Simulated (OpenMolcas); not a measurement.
# Multiconfigurational calculation, with input and output: Ni³⁺

- system: Ni³⁺, among 6 point charges of −2 e at 1.95 Å, tetragonal octahedron (D4h), axial distortion 1.17, whose field is part of the energies.
- method: state-averaged CASSCF, active space 7 electrons in the shell 3d, basis ANO-RCC-VDZP, DKH2 scalar Hamiltonian, spin-orbit coupling by RASSI with atomic mean-field integrals (OpenMolcas)

### The program's output (extracts)
```
--- SEWARD ---
Basis set label: NI.ANO-RCC...5S4P2D1F.

      Electronic valence basis set:
      ------------------
      Associated Effective Charge  28.000000 au
      Associated Actual Charge     28.000000 au
      Nuclear Model: Point charge

      Shell  nPrim  nBasis  Cartesian Spherical Contaminant
         s      21       5        X
         p      15       4        X
         d      10       2                 X
         f       6       1                 X
                  Relativistic Douglas-Kroll-Hess integrals:
                    - DKH order of Hamiltonian: 2
                    - DKH order of Properties : 0
                  Atomic mean-field integrals
--- RASSCF ---
Wave function specifications:
      -----------------------------

      Number of closed shell electrons          18
      Number of electrons in active shells       7
      Max number of holes in RAS1 space          0
      Max nr of electrons in RAS3 space          0
      Number of inactive orbitals                9
      Number of active orbitals                  5
      Number of secondary orbitals              20
      Spin quantum number                      1.5
      State symmetry                             1
Orbital specifications:
      -----------------------

      Symmetry species                           1   2
                                                ag  au
      Frozen orbitals                            0   0
      Inactive orbitals                          3   6
      Active orbitals                            5   0
      RAS1 orbitals                              0   0
      RAS2 orbitals                              5   0
      RAS3 orbitals                              0   0
      Secondary orbitals                         7  13
      Deleted orbitals                           0   0
      Number of basis functions                 15  19
      Number of CSFs                            10
      Number of root(s) required                10
      Iter CI   SX   CI       RASSCF       Energy    max ROT     max BLB   max BLB  Level Ln srch  Step   QN
          iter iter root      energy       change     param      element    value   shift minimum  type update
 Nr of preliminary CI iterations:   1
      Total energies have been shifted. Add                -1000.00 au
        1   1    7    0  -525.82801013    0.00E+00   1.69E-01*   8  15 1  6.81E-01*  0.00   0.00    SX    NO
        2   1    7    0  -526.13606867   -3.08E-01*  7.22E-02    6  12 2  4.33E-01*  0.30   0.00    SX    NO
        3   1    7    0  -526.19528932   -5.92E-02*  4.91E-02    4  10 2 -1.87E-01*  0.00   0.00    SX    NO
        4   1    7    0  -526.20714086   -1.19E-02*  3.54E-02    6  12 2  1.44E-01*  0.19   0.00    SX    NO
        5   1    6    0  -526.21539080   -8.25E-03*  1.37E-02    5  11 2 -9.89E-02*  0.05   0.60    QN   YES
        6   1    6    0  -526.22217042   -6.78E-03* -3.56E-04    5  11 2 -3.71E-03*  0.11   1.03    QN   YES
        7   1    5    0  -526.22217576   -5.34E-06*  9.19E-05    5  11 2 -2.36E-04*  0.11   1.04    QN   YES
        8   1    4    0  -526.22217580   -4.00E-08*  2.20E-05    6   9 1 -2.44E-05   0.11   1.17    QN   YES
        9   1    3    0  -526.22217580   -1.42E-09  -1.56E-06    6  12 2  5.35E-06   0.11   1.04    QN   YES
      Convergence after  9 iterations
       10   1    3    0  -526.22217580   -8.41E-12  -1.56E-06    6  12 2  7.71E-07   0.11   1.04    QN   YES
      Natural orbitals and occupation numbers for root  1
      sym 1:   1.104273   1.895727   1.000000   1.895727   1.104273
      Natural orbitals and occupation numbers for root  2
      sym 1:   1.774898   1.225102   1.225102   1.774898   1.000000
      Natural orbitals and occupation numbers for root  3
      sym 1:   1.774898   1.774898   1.225102   1.225102   1.000000
::    RASSCF root number  1 Total energy:  -1526.26416540
::    RASSCF root number  2 Total energy:  -1526.25942626
::    RASSCF root number  3 Total energy:  -1526.25942626
::    RASSCF root number  4 Total energy:  -1526.25114888
::    RASSCF root number  5 Total energy:  -1526.24628264
::    RASSCF root number  6 Total energy:  -1526.24628264
::    RASSCF root number  7 Total energy:  -1526.23458805
::    RASSCF root number  8 Total energy:  -1526.16104253
::    RASSCF root number  9 Total energy:  -1526.16104253
::    RASSCF root number 10 Total energy:  -1526.13835279
--- RASSCF ---
Wave function specifications:
      -----------------------------

      Number of closed shell electrons          18
      Number of electrons in active shells       7
      Max number of holes in RAS1 space          0
      Max nr of electrons in RAS3 space          0
      Number of inactive orbitals                9
      Number of active orbitals                  5
      Number of secondary orbitals              20
      Spin quantum number                      0.5
      State symmetry                             1
Orbital specifications:
      -----------------------

      Symmetry species                           1   2
                                                ag  au
      Frozen orbitals                            0   0
      Inactive orbitals                          3   6
      Active orbitals                            5   0
      RAS1 orbitals                              0   0
      RAS2 orbitals                              5   0
      RAS3 orbitals                              0   0
      Secondary orbitals                         7  13
      Deleted orbitals                           0   0
      Number of basis functions                 15  19
      Number of CSFs                            40
      Number of root(s) required                40
      Iter CI   SX   CI       RASSCF       Energy    max ROT     max BLB   max BLB  Level Ln srch  Step   QN
          iter iter root      energy       change     param      element    value   shift minimum  type update
 Nr of preliminary CI iterations:   1
      Total energies have been shifted. Add                -1000.00 au
        1   1    5    0  -526.08279315    0.00E+00  -5.93E-03    8  15 1 -1.87E-02*  0.11   0.00    SX    NO
        2   1    6    0  -526.08305420   -2.61E-04* -3.13E-03    4  12 2 -1.59E-02*  0.09   0.00    SX    NO
        3   1    6    0  -526.08311445   -6.02E-05* -2.52E-03    4  12 2  9.23E-03*  0.10   0.00    SX    NO
        4   1    6    0  -526.08314604   -3.16E-05*  1.83E-03    4  12 2 -7.24E-03*  0.09   0.00    SX    NO
        5   1    6    0  -526.08316288   -1.68E-05*  7.77E-04    4  12 2  5.29E-03*  0.10   0.57    LS   YES
        6   1    4    0  -526.08318354   -2.07E-05* -7.54E-06    4  11 1 -2.88E-05   0.09   1.00    QN   YES
        7   1    3    0  -526.08318355   -1.77E-09   1.95E-06    5  11 2 -8.17E-06   0.09   1.18    QN   YES
      Convergence after  7 iterations
        8   1    3    0  -526.08318355   -5.37E-11   1.95E-06    6   9 1 -3.30E-07   0.09   1.18    QN   YES
      Natural orbitals and occupation numbers for root  1
      sym 1:   1.824172   1.785347   1.127764   1.824172   0.438545
      Natural orbitals and occupation numbers for root  2
      sym 1:   1.260152   1.739807   1.169339   1.739807   1.090895
      Natural orbitals and occupation numbers for root  3
      sym 1:   1.696976   1.329194   1.523594   1.624594   0.825643
::    RASSCF root number  1 Total energy:  -1526.16737361
::    RASSCF root number  2 Total energy:  -1526.16180719
::    RASSCF root number  3 Total energy:  -1526.15951450
::    RASSCF root number  4 Total energy:  -1526.15951450
::    RASSCF root number  5 Total energy:  -1526.15697005
::    RASSCF root number  6 Total energy:  -1526.15650815
::    RASSCF root number  7 Total energy:  -1526.15424680
::    RASSCF root number  8 Total energy:  -1526.15424680
::    RASSCF root number  9 Total energy:  -1526.15206579
::    RASSCF root number 10 Total energy:  -1526.13692210
::    RASSCF root number 11 Total energy:  -1526.13692210
::    RASSCF root number 12 Total energy:  -1526.13049989
::    RASSCF root number 13 Total energy:  -1526.12547383
::    RASSCF root number 14 Total energy:  -1526.12425488
::    RASSCF root number 15 Total energy:  -1526.12425488
::    RASSCF root number 16 Total energy:  -1526.12321207
::    RASSCF root number 17 Total energy:  -1526.12106767
::    RASSCF root number 18 Total energy:  -1526.12106767
::    RASSCF root number 19 Total energy:  -1526.11878835
::    RASSCF root number 20 Total energy:  -1526.11606228
::    RASSCF root number 21 Total energy:  -1526.11305459
::    RASSCF root number 22 Total energy:  -1526.11305459
::    RASSCF root number 23 Total energy:  -1526.11247187
::    RASSCF root number 24 Total energy:  -1526.10794876
::    RASSCF root number 25 Total energy:  -1526.10774809
::    RASSCF root number 26 Total energy:  -1526.10516550
::    RASSCF root number 27 Total energy:  -1526.10516550
::    RASSCF root number 28 Total energy:  -1526.10504599
::    RASSCF root number 29 Total energy:  -1526.03063456
::    RASSCF root number 30 Total energy:  -1526.03063456
--- RASSI ---
SPIN-FREE ENERGIES:
  (Shifted by EMIN (a.u.) =      -1526.2641654019)

 SF State       Relative EMIN(au)   Rel lowest level(eV)    D:o, cm**(-1)      L_eff

     1             0.0000000000        0.0000000000              0.0000         3.0
     2             0.0047391371        0.1289584910           1040.1204         3.0
     3             0.0047391371        0.1289584910           1040.1204         3.0
     4             0.0130165177        0.3541974919           2856.7954         3.0
     5             0.0178827654        0.4866148377           3924.8134         3.0
     6             0.0178827654        0.4866148377           3924.8134         3.0
     7             0.0295773537        0.8048407947           6491.4788         3.0
    11             0.0967917921        2.6338388402          21243.3429         4.0
    12             0.1023582162        2.7853089575          22465.0318         4.1
     8             0.1031228684        2.8061162041          22632.8535         1.0
     9             0.1031228684        2.8061162041          22632.8535         1.0
    13             0.1046508998        2.8476960559          22968.2177         4.0
    14             0.1046508998        2.8476960559          22968.2177         4.0
    15             0.1071953558        2.9169342313          23526.6612         4.0
    16             0.1076572489        2.9295029810          23628.0350         4.0
    17             0.1099186022        2.9910375411          24124.3447         4.1
    18             0.1099186022        2.9910375411          24124.3447         4.1
    19             0.1120996135        3.0503858818          24603.0214         4.0
    10             0.1258126168        3.4235357111          27612.6777         1.1
    20             0.1272433011        3.4624666132          27926.6766         4.3
    21             0.1272433011        3.4624666132          27926.6766         4.3
    22             0.1336655119        3.6372238717          29336.1889         3.1
    23             0.1386915755        3.7739900304          30439.2824         4.2
    24             0.1399105257        3.8071593546          30706.8111         3.9
    25             0.1399105257        3.8071593546          30706.8111         3.9
    26             0.1409533321        3.8355355613          30935.6806         4.8
    27             0.1430977312        3.8938876349          31406.3218         4.1
    28             0.1430977312        3.8938876349          31406.3218         4.1
    29             0.1453770560        3.9559112208          31906.5758         4.9
    30             0.1481031193        4.0300911822          32504.8775         4.7
    31             0.1511108128        4.1119346921          33164.9899         4.4
    32             0.1511108128        4.1119346921          33164.9899         4.4
    33             0.1516935361        4.1277914028          33292.8829         2.3
    34             0.1562166416        4.2508713727          34285.5898         4.6
    35             0.1564173083        4.2563317905          34329.6311         2.1
    36             0.1589998977        4.3266076302          34896.4439         2.7
    37             0.1589998977        4.3266076302          34896.4439         2.7
    38             0.1591194158        4.3298598813          34922.6751         2.6
    39             0.2335308396        6.3546978769          51254.0949         3.0
    40             0.2335308396        6.3546978769          51254.0949         3.0
Eigenvalues of complex Hamiltonian:
   -----------------------------------
  (Shifted by EMIN (a.u.) =      -1526.2641654019)

 SO State       Relative EMIN(au)   Rel lowest level(eV)    D:o, cm**(-1)     J-value

     1            -0.0032582049        0.0000000000              0.0000         4.2
     2            -0.0032582049        0.0000000000              0.0000         4.2
     3            -0.0020226596        0.0336208995            271.1708         3.9
     4            -0.0020226596        0.0336208995            271.1708         3.9
     5             0.0029546586        0.1690606289           1363.5659         3.4
     6             0.0029546586        0.1690606289           1363.5659         3.4
     7             0.0033893581        0.1808894047           1458.9714         2.7
     8             0.0033893581        0.1808894047           1458.9714         2.7
     9             0.0053466052        0.2341488110           1888.5375         2.7
    10             0.0053466052        0.2341488110           1888.5375         2.7
    11             0.0053912620        0.2353639832           1898.3385         2.3
    12             0.0053912620        0.2353639832           1898.3385         2.3
    13             0.0128113990        0.4372761967           3526.8704         2.3
    14             0.0128113990        0.4372761967           3526.8704         2.3
    15             0.0144132289        0.4808642100           3878.4314         2.2
    16             0.0144132289        0.4808642100           3878.4314         2.2
    17             0.0156456657        0.5144005230           4148.9200         2.4
    18             0.0156456657        0.5144005230           4148.9200         2.4
    19             0.0167126749        0.5434353241           4383.1015         2.5
    20             0.0167126749        0.5434353241           4383.1015         2.5
    21             0.0181508146        0.5825690991           4698.7367         2.8
    22             0.0181508146        0.5825690991           4698.7367         2.8
    23             0.0210986970        0.6627850646           5345.7221         2.1
    24             0.0210986970        0.6627850646           5345.7221         2.1
    25             0.0306630843        0.9230453015           7444.8624         2.3
    26             0.0306630843        0.9230453015           7444.8624         2.3
    27             0.0309465864        0.9307597858           7507.0839         2.1
    28             0.0309465864        0.9307597858           7507.0839         2.1
    29             0.0954658079        2.6864172443          21667.4163         2.9
    30             0.0954658079        2.6864172443          21667.4163         2.9
    31             0.1007738751        2.8308571097          22832.4024         2.4
    32             0.1007738751        2.8308571097          22832.4024         2.4
    33             0.1010568992        2.8385585883          22894.5190         1.4
    34             0.1010568992        2.8385585883          22894.5190         1.4
    35             0.1016230057        2.8539631313          23018.7650         2.0
    36             0.1016230057        2.8539631313          23018.7650         2.0
    37             0.1026063756        2.8807219882          23234.5898         1.7
    38             0.1026063756        2.8807219882          23234.5898         1.7
    39             0.1026126452        2.8808925931          23235.9658         3.6
    40             0.1026126452        2.8808925931          23235.9658         3.6
    41             0.1039628930        2.9176347084          23532.3109         1.4
Weights of the five most important spin-orbit-free states for each spin-orbit state.

 SO State  Total energy (au)           Spin-free states, spin, and weights
 -------------------------------------------------------------------------------------------------------
    1        -0.003258       1 1.5  0.7256    3 1.5  0.1303    2 1.5  0.1303    4 1.5  0.0048    5 1.5  0.0033
    2        -0.003258       1 1.5  0.7256    2 1.5  0.1303    3 1.5  0.1303    4 1.5  0.0048    6 1.5  0.0033
    3        -0.002023       1 1.5  0.7494    3 1.5  0.1120    2 1.5  0.1120    4 1.5  0.0128    5 1.5  0.0056
    4        -0.002023       1 1.5  0.7494    2 1.5  0.1120    3 1.5  0.1120    4 1.5  0.0128    6 1.5  0.0056
    5         0.002955       3 1.5  0.4021    2 1.5  0.4021    4 1.5  0.1148    1 1.5  0.0493    5 1.5  0.0129
    6         0.002955       2 1.5  0.4021    3 1.5  0.4021    4 1.5  0.1148    1 1.5  0.0493    5 1.5  0.0129
    7         0.003389       2 1.5  0.4542    3 1.5  0.4542    6 1.5  0.0301    5 1.5  0.0301    4 1.5  0.0289
    8         0.003389       3 1.5  0.4542    2 1.5  0.4542    5 1.5  0.0301    6 1.5  0.0301    4 1.5  0.0289
    9         0.005347       3 1.5  0.3820    2 1.5  0.3820    1 1.5  0.1873    4 1.5  0.0353    5 1.5  0.0044
   10         0.005347       3 1.5  0.3820    2 1.5  0.3820    1 1.5  0.1873    4 1.5  0.0353    5 1.5  0.0044
   11         0.005391       2 1.5  0.3058    3 1.5  0.3058    1 1.5  0.2154    4 1.5  0.0764    6 1.5  0.0462
   12         0.005391       2 1.5  0.3058    3 1.5  0.3058    1 1.5  0.2154    4 1.5  0.0764    6 1.5  0.0462
```

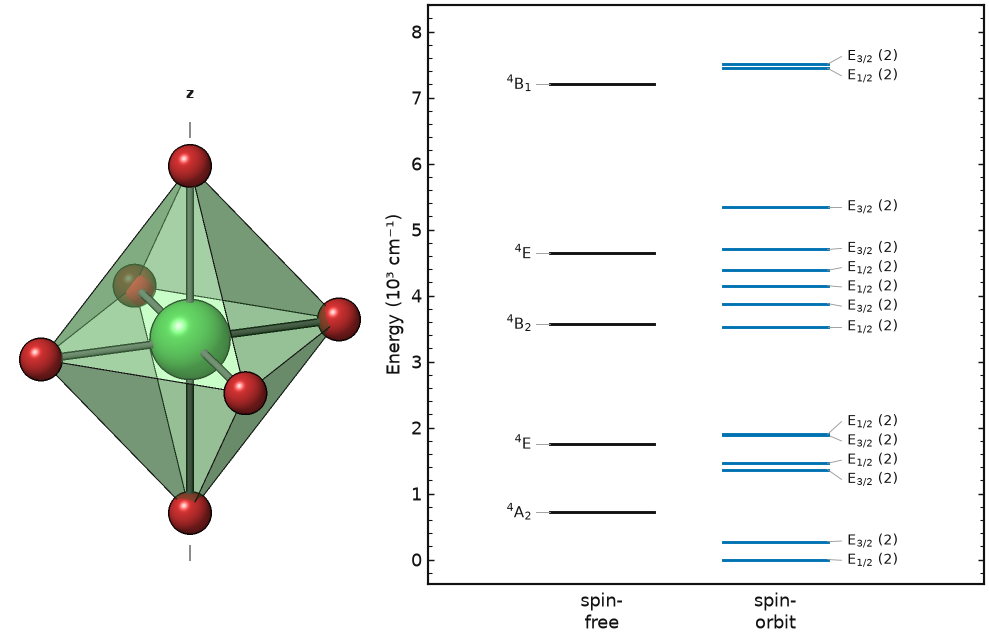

Ni³⁺ (3d⁷) among 6 point charges of −2 e at 1.95 Å, arranged as: tetragonal octahedron (D4h), axial distortion 1.17, with its levels. Labels give the representation in O, Td, D4 or D3 as the site allows (double group for half-integer spin) where it could be assigned and, in brackets, the degeneracy; spin-free states, where drawn, share the zero of the spin-orbit levels. The ground level is E₁/₂, a Kramers doublet, 100 % from states of spin multiplicity 4. Its principal g values are 1.83, 6.15 and 6.15, easy-plane. The next level lies at 271 cm⁻¹ (E₃/₂). The lowest spin-free state is ⁴A₂, from the free-ion F term; of the same spin there follow at 1,040 cm⁻¹ (⁴E), 2,860 cm⁻¹ (⁴B₂) and 3,920 cm⁻¹ (⁴E) above it.

### Input file
```
&GATEWAY
Coord
1

Ni 0.0 0.0 0.0
Basis=ANO-RCC-VDZP
Group=XYZ
NoMove
AngMom=0.0 0.0 0.0
AMFI
XField
3 Angstrom 0
1.950000 0.000000 0.000000 -2.000000
0.000000 1.950000 0.000000 -2.000000
0.000000 0.000000 2.281500 -2.000000
&SEWARD
&RASSCF
FileOrb=start.orb
Symmetry=1
Spin=4
nActEl=7 0 0
Inactive=3 6
Ras2=5 0
CIRoot=10 10 1
SDav=10
CIMx=300
Iter=120 100
PrWF=0.3
OrbListing=Nothing
MaxOrb=0
>>> COPY $Project.JobIph JOB001
&RASSCF
FileOrb=start.orb
Symmetry=1
Spin=2
nActEl=7 0 0
Inactive=3 6
Ras2=5 0
CIRoot=40 40 1
SDav=40
CIMx=300
Iter=120 100
PrWF=0.3
OrbListing=Nothing
MaxOrb=0
>>> COPY $Project.JobIph JOB002
&RASSI
NrOfJobIphs=2 10 40
1 2 3 4 5 6 7 8 9 10
1 2 3 4 5 6 7 8 9 10 11 12 13 14 15 16 17 18 19 20 21 22 23 24 25 26 27
28 29 30 31 32 33 34 35 36 37 38 39 40
IphNames
JOB001
JOB002
EJob
SpinOrbit
DIPRint=1.0
SOCoupling=1000.0
Subsets=2
Property=9
'ANGMOM' 1 'ANGMOM' 2 'ANGMOM' 3 'MLTPL  1' 1 'MLTPL  1' 2 'MLTPL  1' 3
'AMFI' 1 'AMFI' 2 'AMFI' 3
SOProperty=3
'ANGMOM' 1 'ANGMOM' 2 'ANGMOM' 3
```

The file start.orb holds starting orbitals from an earlier step. A driver script formed the levels outside the program, from RASSI's spin-orbit matrix and the active-space energies, averaged over the components of each term or state.

Launched with:
```bash
OMP_NUM_THREADS=1 MOLCAS_MEM=1689 MOLCAS_PROJECT=a pymolcas a.inp > a.log  # once for each step of the input, in one work folder
```

### Results in brief

- outcome: converged
- energy of the lowest spin-free term: −1526.26417 hartree
- energy of the lowest spin-orbit level: −1526.26742 hartree
- largest spread among components of a term: 0.0 cm⁻¹
- hardware: 1 thread of Arm Neoverse V2, 24 GiB of memory available, shared host
- wall time: 8.5 s

### Remarks

Without dynamic correlation the splittings between terms come out too large, often by 20 to 50 %. To bear in mind: point charges lack covalency, field too small at true ligand charges; small active space favours high spin, ground spin may be wrong.
